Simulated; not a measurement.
# Magnetic order in a calculation of Ba₂CoO₄

Ba₂CoO₄ in the monoclinic space group P2₁/c. Collinear spins, PBEsol+U. Red arrows stand for moments up, blue ones for moments down; the arrows' direction in space is only a way to draw them. Other atoms are drawn small. Thin lines mark a cell that repeats in the calculation.

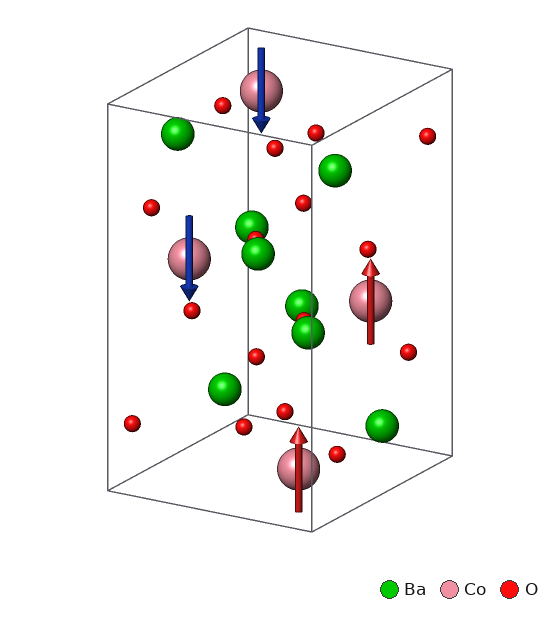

The Co atoms carry 2.79 μB each, as the program attributes them to the atoms. Weaker moments, up to 0.40 μB on O, have no arrow. Counted once each, as many moments point up as down, so the order is antiferromagnetic. Seen from any one Co atom, the one Co at 4.79 Å is antiparallel; the one Co at 4.95 Å is antiparallel; both Co at 5.20 Å are parallel. One run doesn't tell whether another order has a lower energy.

Measured cost: 4.6 s on 1 × NVIDIA GB200 (shared by up to 2 runs) with 32 threads of Arm Neoverse V2, shared host (SCF, PBEsol+U, spin-polarised, Ba2CoO4, 28 atoms, k-mesh 4×4×4, cutoff 420 eV).
